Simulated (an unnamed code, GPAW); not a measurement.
# Optical response of a layer of CdF2 (model structure), part 2 of 2

A sheet has no bulk dielectric constant, so the results for CdF2 (model structure) are given per area. The structure is a model built here, which may or may not match a known phase. The cell is first relaxed with the unnamed code.

GPAW 26.7.0; DFT, PBE, plane-wave PAW (GPAW data sets), scalar-relativistic, RPA, optical limit.

So far: The structure; Relaxation.

### Step 3. Ground state

The self-consistent density comes first; it also tells whether there is a gap, which decides the occupations and the need for a Drude term.

This step: DFT, PBE, plane-wave PAW (GPAW data sets), scalar-relativistic, ground state (GPAW 26.7.0).

The cell differs from the one that the last finished run ended in (c 28.211 → 18.875 Å).

File gs.py:

```python
from ase import Atoms
from ase.dft.bandgap import bandgap
from gpaw import GPAW, PW, FermiDirac

atoms = Atoms(['Cd', 'F', 'F'],
              cell=[[3.861886697500, 0.000000000000, 0.000000000000],
                    [0.000000000000, 3.861886697500, 0.000000000000],
                    [0.000000000000, 0.000000000000, 18.874857450000]],
              scaled_positions=[[1.000000000000, 1.000000000000, 0.500000000000],
                                [0.500000000000, 0.000000000000, 0.450388016400],
                                [0.000000000000, 0.500000000000, 0.549611983600]],
              pbc=[True, True, False])
atoms.calc = GPAW(mode=PW(500), xc='PBE', kpts={'size': (6, 6, 1), 'gamma': True},
                  occupations=FermiDirac(0.05), maxiter=150, txt='gs.txt')
print('energy (eV)', atoms.get_potential_energy())
print('Fermi level (eV)', atoms.calc.get_fermi_level())
print('valence electrons', atoms.calc.get_number_of_electrons())
print('gap (eV)', bandgap(atoms.calc, output=None)[0])
print('direct gap (eV)', bandgap(atoms.calc, direct=True, output=None)[0])
atoms.calc.write('gs.gpw')
```

Started as:

```console
> OMP_NUM_THREADS=1 python gs.py
```

Numbers of over 12 decimals in the logs are rounded to 6 here.

Log:

```text
__  _  _
 | _ |_)|_||  |
 |__||  | ||/\| - 26.7.0

Versions:
  Python: 3.12.14
  ASE:    3.29.0
  Numpy:  2.5.5
  Scipy:  1.18.1
  Libxc:  7.0.0

Input parameters:
  mode=PW(ecut=500.0),
  kpts=MonkhorstPack(size=(6, 6, 1), gamma=True),
  maxiter=150,
  occupations=Occupations(name='fermi-dirac', width=0.05, fixmagmom=False),
  xc=XC(name='PBE')

Diagonalizing LCAO Hamiltonian
Converting LCAO to pw mode
   .--------.
  /|        |
 * |        |
 | |        |
 | |        |
 | |        |
 | |        |
 | |        |
 | |        |
 | |        |
 | |        |
 |F|        |
 | |        |
 Cd|        |
 | |        |
 | | F      |
 | |        |
 | |        |
 | |        |
 | |        |
 | |        |
 | |        |
 | |        |
 | .--------.
 |/        /
 *--------*

Atoms  # Å, Bohr magnetons
|   | symbol |        x |        y |         z |    initial magnetic moments |
| 0 |     Cd | 3.861887 | 3.861887 |  9.437429 | ( 0.0000,  0.0000,  0.0000) |
| 1 |      F | 1.930943 | 0.000000 |  8.501010 | ( 0.0000,  0.0000,  0.0000) |
| 2 |      F | 0.000000 | 1.930943 | 10.373848 | ( 0.0000,  0.0000,  0.0000) |

Unit cell  # Å
| periodic |        x |        y |         z |   lengths |    angles |
|      yes | 3.861887 | 0.000000 |  0.000000 |  3.861887 | 90.000000 |
|      yes | 0.000000 | 3.861887 |  0.000000 |  3.861887 | 90.000000 |
|       no | 0.000000 | 0.000000 | 18.874857 | 18.874857 | 90.000000 |

Number of symmetries: 8
Symmetry operations  # r_c * U_cc + t_c -> r_c
|   | kind |            matrix            |
| 0 |  E   |  1, 0, 0,  0, 1, 0,  0, 0, 1 |
| 1 |  σ   |  1, 0, 0,  0,-1, 0,  0, 0, 1 |
| 2 |  C2  |  0, 1, 0,  1, 0, 0,  0, 0,-1 |
| 3 |  S4  |  0, 1, 0, -1, 0, 0,  0, 0,-1 |
| 4 |  S4  |  0,-1, 0,  1, 0, 0,  0, 0,-1 |
| 5 |  C2  |  0,-1, 0, -1, 0, 0,  0, 0,-1 |
| 6 |  σ   | -1, 0, 0,  0, 1, 0,  0, 0, 1 |
| 7 |  C2  | -1, 0, 0,  0,-1, 0,  0, 0, 1 |

BZ-sampling:
  Number of BZ points: 36
  Number of IBZ points: 10

  Monkhorst-Pack size: [6, 6, 1]
  Monkhorst-Pack shift: [0.083333, 0.083333, 0.0]

K-points  # in reciprocal-cell coordinates
|   |                                coordinates |     weight |
| 0 | (  0.00000000,   0.00000000,   0.00000000) | 0.02777778 |
| 1 | (  0.16666667,   0.00000000,   0.00000000) | 0.11111111 |
| 2 | (  0.16666667,   0.16666667,   0.00000000) | 0.11111111 |
| 3 | (  0.33333333,   0.00000000,   0.00000000) | 0.11111111 |
| 4 | (  0.33333333,   0.16666667,   0.00000000) | 0.22222222 |
| 5 | (  0.33333333,   0.33333333,   0.00000000) | 0.11111111 |
| 6 | (  0.50000000,   0.00000000,   0.00000000) | 0.05555556 |
| 7 | (  0.50000000,   0.16666667,   0.00000000) | 0.11111111 |
| 8 | (  0.50000000,   0.33333333,   0.00000000) | 0.11111111 |
| 9 | (  0.50000000,   0.50000000,   0.00000000) | 0.02777778 |

Plane wave coefficients: 7204
Cutoff: 500.0 eV

Spin-components: 1 (collinear spins)
Bands:           17
Projectors:      16
Spin-degeneracy: 2
Datatype:        complex128

Parallelization:
  kpt:    1
  domain: 1
  band:   1

Density:
  Valence electrons: 26.0
  Components: 1
  Grid points: [20 20 98]
  Charge: 0.0  # |e|

Potential:
  Grid points: [20 20 98]

species:
  Cd:
    name:    Cadmium
    id:
    Z:       48.0
    valence: 12
    core:    36
    charge:  0.0  # [|e|]
    compensation charges:
      type: gauss
      rc: 0.38  # [Å]
      lmax: 2
    cutoffs:
      filter: 2.12  # [Å]
      core: 2.62  # [Å]
    projectors
    | kind |    occ | energy [eV] | rcut [Å] |
    |   5s |  2.000 |      -5.655 |    1.191 |
    |   5p |  0.000 |      -1.186 |    1.228 |
    |   4d | 10.000 |     -11.739 |    1.164 |
    |    s |        |      21.556 |    1.191 |
    |    p |        |      26.026 |    1.228 |
    |    d |        |      15.473 |    1.164 |

    Using partial waves for Cd as LCAO basis

  F:
    name:    Fluorine
    id:
    Z:       9.0
    valence: 7
    core:    2
    charge:  0.0  # [|e|]
    compensation charges:
      type: gauss
      rc: 0.20  # [Å]
      lmax: 2
    cutoffs:
      filter: 1.14  # [Å]
      core: 0.74  # [Å]
    projectors
    | kind |    occ | energy [eV] | rcut [Å] |
    |   2s |  2.000 |     -29.898 |    0.635 |
    |   2p |  5.000 |     -11.110 |    0.635 |
    |    s |        |      -2.687 |    0.635 |
    |    p |        |      16.102 |    0.635 |
    |    d |        |       0.000 |    0.635 |

    Using partial waves for F as LCAO basis

Reference energy: -157601.279907  # eV

eigensolver:
  PPCG
  Converge bands: occupied
  niter=2

density mixing:
  MSR1-Mixer
  Pratt-step length: 0.05
  Maximum mixing coefficient: 0.75
  Old densities: 10
  SVD Regularization: 0.005
  Good broyden scale: 1.0
  Trust region scale: 1.0
  Backstep threshold: 4.0
  History deletion threshold: 6.0
  Fourier metric: weight=20.0, sigma=0.015

occupation numbers:
  Fermi-Dirac:
    width: 0.0500  # eV

poisson solver:
  ecut: 4000.0  # eV

xc functional:
  name: PBE with 2 nearest neighbor stencil

convergence criteria:
- Maximum [total energy] change in last 3 cyles: 0.0005 eV / valence electron
- Maximum integral of absolute [dens]ity change: 0.0001 electrons / valence electron
- Maximum integral of absolute [eigenst]ate change: 4e-08 eV^2 / valence electron
maximum number of iterations: 150

SCF iterations
|iter     |      energy | eigst |  dens |
|iter:   1||  -12.253939 | -0.66 |       |
|iter:   2||  -11.715491 | -1.81 | -1.00 |
|iter:   3||  -10.185035 | -0.36 | -1.05 |
|iter:   4||  -10.151180 | -2.47 | -1.46 |
|iter:   5||  -10.141059 | -2.92 | -1.75 |
|iter:   6||  -10.141161c| -4.54 | -2.78 |
|iter:   7||  -10.141210c| -5.57 | -3.10 |
|iter:   8||  -10.141211c| -6.67 | -3.85 |
|iter:   9||  -10.141211c| -7.80c| -4.61c|

Converged in 9 steps
Energy contributions relative to reference atoms: (reference = -157601.279907)

Energy contributions:
  Kinetic:          31.148586
  Coulomb:         -28.360770
  Zero:              0.431415
  External:          0.000000
  Xc:              -13.360442
  Entropy:          -0.000000
  Spinorbit:         0.000000
  ----------------------------
  Free energy:     -10.141211
  Extrapolated:    -10.141211

dipole moment: (0.933681, 0.933681, -0.000041)  # |e|*Ang

Fermi level: -5.721
Eigenvalues  # (at kpt = [0.000, 0.000, 0.000])
| band index |      eig [eV] | occ [0-2] |
|          0 |       -26.840 |     2.000 |
|        ... |               |           |
|          5 |       -11.791 |     2.000 |
|          6 |       -11.464 |     2.000 |
|          7 |        -8.241 |     2.000 |
|          8 |        -8.241 |     2.000 |
|          9 |        -8.114 |     2.000 |
|         10 |        -7.255 |     2.000 |
|         11 |        -7.255 |     2.000 |
|         12 |        -7.131 |     2.000 |
|         13 |        -3.209 |     0.000 |
|         14 |        -0.021 |     0.000 |
|         15 |         1.244 |     0.000 |
|         16 |         1.877 |     0.000 |

Gap: 3.783 eV
Transition (v -> c):
  (s=0, k=2, n=12, [0.17, 0.17, 0.00]) -> (s=0, k=0, n=13, [0.00, 0.00, 0.00])
Direct/indirect transitions are different
Direct gap: 3.922 eV
Transition at: (s=0, k=0, n=12, [0.00, 0.00, 0.00])
vacuum-level: 1.442  # V

--- standard output ---
energy (eV) -10.141211
Fermi level (eV) -5.721239
valence electrons 26.0
gap (eV) 3.782828
direct gap (eV) 3.921795
```

Numbers from this step:

* energy: -10.14 eV
* Fermi energy: -5.721 eV
* gap on the k-mesh: 3.783 eV
* direct gap on the mesh: 3.922 eV
* electrons: 26

There is a gap, 3.78 eV on this mesh (points off the mesh can give less), so no carriers' term is needed.

### Step 4. Bands for the response

At the fixed density, many empty bands are solved on the mesh of the response, since the spectrum sums over them.

This step: DFT, PBE, plane-wave PAW (GPAW data sets), scalar-relativistic, bands at fixed density (GPAW 26.7.0).

File nscf.py:

```python
from ase.dft.bandgap import bandgap
from gpaw import GPAW, FermiDirac

calc = GPAW('gs.gpw').fixed_density(kpts={'size': (15, 15, 1), 'gamma': True}, nbands=62, convergence={'bands': 56},
                                    occupations=FermiDirac(0.001), txt='nscf.txt')
print('gap (eV)', bandgap(calc, output=None)[0])
print('direct gap (eV)', bandgap(calc, direct=True, output=None)[0])
print('top band over the Fermi level (eV)', min(calc.get_eigenvalues(kpt=k)[55] for k in range(len(calc.get_ibz_k_points()))) - calc.get_fermi_level())
calc.write('full.gpw', mode='all')
```

Started as:

```console
> OMP_NUM_THREADS=1 python nscf.py
```

Log:

```text
Diagonalizing LCAO Hamiltonian
Converting LCAO to pw mode
convergence criteria:
- Maximum integral of absolute [eigenst]ate change: 4e-08 eV^2 / valence electron
maximum number of iterations: 150

SCF iterations
|iter     |      energy | eigst |  dens |
|iter:   1||             | +3.62 |       |
|iter:   2||             | +2.19 |       |
|iter:   3||             | +1.16 |       |
|iter:   4||             | -0.10 |       |
|iter:   5||             | -1.16 |       |
|iter:   6||             | -2.03 |       |
|iter:   7||             | -2.78 |       |
|iter:   8||             | -3.50 |       |
|iter:   9||             | -4.12 |       |
|iter:  10||             | -4.81 |       |
|iter:  11||             | -5.45 |       |
|iter:  12||             | -6.09 |       |
|iter:  13||             | -6.70 |       |
|iter:  14||             | -7.21 |       |
|iter:  15||             | -7.60c|       |
SCF steps: 15
  __  _  _
 | _ |_)|_||  |
 |__||  | ||/\| - 26.7.0

Versions:
  Python: 3.12.14
  ASE:    3.29.0
  Numpy:  2.5.5
  Scipy:  1.18.1
  Libxc:  7.0.0

Input parameters:
  mode=PW(ecut=500.0),
  convergence={'bands': 56},
  gpts=array([20, 20, 98]),
  kpts=MonkhorstPack(size=(15, 15, 1), gamma=True),
  maxiter=150,
  nbands=62,
  occupations=Occupations(name='fermi-dirac', width=0.001, fixmagmom=False),
  parallel={},
  xc=XC(name='PBE')

--- standard output ---
gap (eV) 3.785882
direct gap (eV) 3.921795
top band over the Fermi level (eV) 21.236115
```

Read-outs, printed or worked out from the files:

| Item | Value |
| --- | --- |
| gap on the k-mesh | 3.786 eV |

### Step 5. Dielectric function, RPA

Transitions between filled and empty bands, summed over the zone, give the optical response, so mesh, band count and broadening shape it.

The induced potential is part of this response.

This step: DFT, PBE, plane-wave PAW (GPAW data sets), scalar-relativistic, RPA, optical limit (GPAW 26.7.0).

File df.py:

```python
from gpaw.response.df import DielectricFunction

df = DielectricFunction('full.gpw', frequencies={'type': 'nonlinear', 'domega0': 0.03, 'omega2': 8},
                        ecut=60,
                        eta=0.2,
                        nbands=56,
                        truncation='2D',
                        txt='df.txt')
for direction in ['x', 'z']:
    df.get_polarizability(xc='RPA', direction=direction, filename=f'df_{direction}.csv')
```

Started as:

```console
> OMP_NUM_THREADS=1 python df.py
```

Log:

```text
Using integrator: PointIntegrator
NonLinearFrequencyDescriptor(from 0.000 to 44.193 eV, 449 points)
Nonperiodic BCs:  [False False  True]
Using integrator: PointIntegrator
NonLinearFrequencyDescriptor(from 0.000 to 44.193 eV, 449 points)
Nonperiodic BCs:  [False False  True]

Calculating chi0 body with:
    Ground state adapter containing:
    Number of spins: 1
    Number of kpoints: 225
    Number of irreducible kpoints: 36
    Number of completely occupied states: 13
    Number of partially occupied states: 13

    Linear response parametrization:
    q_c: [0.0, 0.0, 0.0]
    Number of frequency points: 449
    Planewave cutoff: 60.0
    Number of bands: 56
    Number of planewaves: 307
    Broadening (eta): 0.2

Integrating chi0 body.

Symmetries of q_c:
    Direct symmetries (Uq -> q): 8
    Indirect symmetries (TUq -> q): 8
In total 16 allowed symmetries.

36 groups of equivalent kpoints. 84.0% reduction.

Integral kind: spectral function

Calculating chi0 optical extensions with:
    Ground state adapter containing:
    Number of spins: 1
    Number of kpoints: 225
    Number of irreducible kpoints: 36
    Number of completely occupied states: 13
    Number of partially occupied states: 13

    Linear response parametrization:
    Number of frequency points: 449
    Planewave cutoff: 60.0
    Number of bands: 56
    Number of planewaves: 307
    Broadening (eta): 0.2
Integrating chi0 head and wings.

Symmetries of q_c:
    Direct symmetries (Uq -> q): 8
    Indirect symmetries (TUq -> q): 8
In total 16 allowed symmetries.

36 groups of equivalent kpoints. 84.0% reduction.

Integral kind: spectral function wings
```

This step gave:

- static polarisability along x: 0.3690 Å
- strongest absorbance peak: 13.86 eV
- peak absorbance: 3.209 %

Some rows of df_x.csv (energy; Re and Im without local fields; Re and Im with them):

```text
0.000000, 0.382544, 0.000000, 0.368965, 0.000000
0.429336, 0.383964, 0.001339, 0.370344, 0.001301
0.878195, 0.388611, 0.002858, 0.374859, 0.002777
1.347938, 0.397403, 0.004751, 0.383401, 0.004617
1.840057, 0.412030, 0.007394, 0.397614, 0.007185
2.356191, 0.435863, 0.011675, 0.420775, 0.011344
2.898142, 0.476835, 0.020383, 0.460578, 0.019790
3.467895, 0.560132, 0.048395, 0.541374, 0.046825
4.067647, 0.680375, 0.299620, 0.660314, 0.287797
4.699832, 0.421909, 0.381704, 0.410001, 0.374876
5.367152, 0.341035, 0.371507, 0.331988, 0.363718
6.072622, 0.296812, 0.355923, 0.290809, 0.352581
6.819608, 0.200946, 0.367156, 0.197697, 0.386945
7.611886, 0.177563, 0.257488, 0.130792, 0.281972
8.453705, 0.279953, 0.295807, 0.208772, 0.268076
9.349861, 0.267371, 0.403229, 0.236770, 0.320796
10.305790, 0.102359, 0.435985, 0.125228, 0.387228
11.327680, 0.030659, 0.331905, 0.041327, 0.327605
12.422601, 0.046664, 0.347439, 0.032160, 0.320977
13.598673, -0.005082, 0.411880, 0.009157, 0.365182
14.865263, -0.078224, 0.279724, -0.063431, 0.246824
```

The absorbance of the free sheet, E ∥ x has structure finer than the step of the table below, so its rows give means over 1 eV, whole bins alone (the curve runs from 0 to 15.0 eV). Peaks (eV: height): 6.8: 1.65, 13.9: 3.21.

Values under the direct gap are tails of Lorentzian lines. Absorbance of the free sheet, E ∥ x against photon energy; means over each step:

```
photon energy (eV)  absorbance of the free sheet, E ∥ x (%)
                 1                                  0.00229
                 2                                   0.0113
                 3                                   0.0498
                 4                                    0.612
                 5                                     1.15
                 6                                     1.34
                 7                                     1.55
                 8                                     1.29
                 9                                     1.64
                10                                     2.36
                11                                     2.44
                12                                     2.38
                13                                     2.57
                14                                     2.93
```

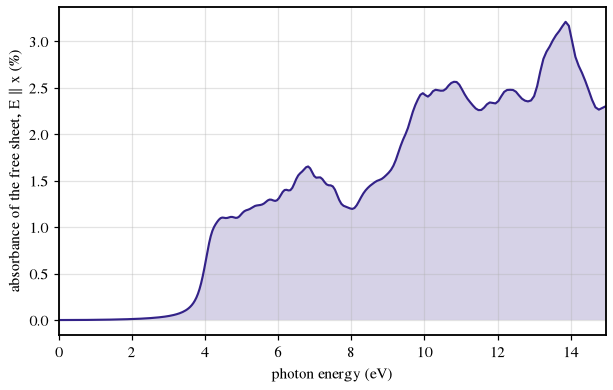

Absorbance of the free sheet, E ∥ x against photon energy.

The Im polarisability per area has structure finer than the step of the table below, so its rows give means over 1 eV, whole bins alone (the curve runs from 0 to 15.0 eV). Peaks (eV: height): E ∥ x 4.4: 0.393, 10.0: 0.395, 13.9: 0.376; E ∥ z 6.3: 0.0645.

Values under the direct gap are tails of Lorentzian lines. The Im polarisability per area by photon energy; means over each step:

```
photon energy (eV)  E ∥ x (Å)  E ∥ z (Å)
                 1    0.00328     4.5e-4
                 2    0.00855    0.00109
                 3     0.0252    0.00274
                 4      0.233     0.0189
                 5      0.367     0.0369
                 6      0.355     0.0532
                 7      0.354     0.0462
                 8      0.257     0.0257
                 9      0.290     0.0277
                10      0.380     0.0428
                11      0.358     0.0763
                12      0.319      0.108
                13      0.318      0.106
                14      0.339      0.122
```

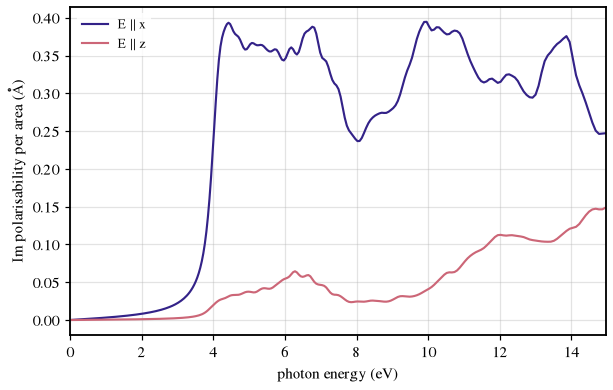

Im polarisability per area against photon energy.

Table of Re polarisability per area by photon energy:

```
photon energy (eV)  E ∥ x (Å)  E ∥ z (Å)
                 0      0.369      0.141
                 1      0.377      0.142
                 2      0.404      0.145
                 3      0.471      0.154
                 4      0.671      0.172
                 5      0.380      0.159
                 6      0.291      0.157
                 7      0.169      0.127
                 8      0.176      0.141
                 9      0.220      0.163
                10      0.155      0.186
                11     0.0506      0.198
                12     0.0534      0.178
                13     0.0534      0.164
                14    -0.0753      0.183
```

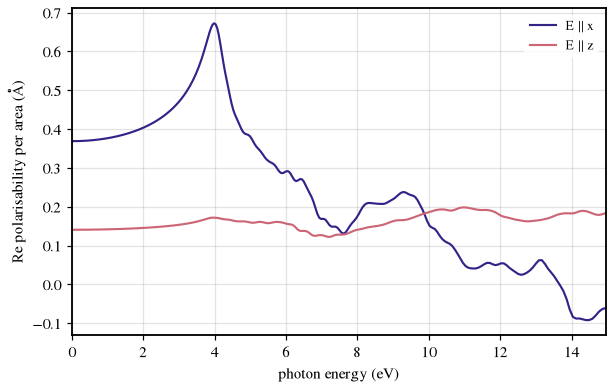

Re polarisability per area, plotted against photon energy.

### Step 6. Results

```yaml
static_polarisability_along_x: 0.369 Å
strongest_absorbance_peak: 13.9 eV
peak_absorbance: 3.21 %
```

In words: At this level (PBE, RPA) the CdF2 sheet has a static in-plane polarisability of 0.37 Å and absorbs 0.0 % of green light at normal incidence. In the base run the highest peak of the absorbance is 3.2 % of normally incident light, at 13.86 eV (E ∥ x, up to 15 eV). On the mesh the gap is 3.79 eV and the least direct gap 3.92 eV, so on this mesh the band edges lie at different points. Excitons and phonon-assisted transitions are missing; PBE gaps are as a rule too small, which pulls the onset down and the polarisability up. The sum runs over mesh points, so small or evenly spaced maxima can still be ripples of the mesh. GPAW gives the polarisability directly, with the Coulomb interaction cut off across the sheet. In this version of GPAW the matrix elements of the optical limit are incomplete, which can lower ε − 1 by up to a tenth where first-row anions or d states rule, and shift it by more in d metals. Besides steps told in other documents, this task had 1 run with a known fault of program or setting; those not told in a step above aren't shown.

[Machine, clock and banner lines and Python warnings are left out of the logs.]

[Logs are printed without paths, hosts, clocks, repeated set-up lines and the standing remarks that a program may print on its own settings, such as how far it seeks lower states.]

[Hosts, paths, dates, database ids (printed as entryN), source tags and the programs' standing remarks are cut or masked in the printed files.]
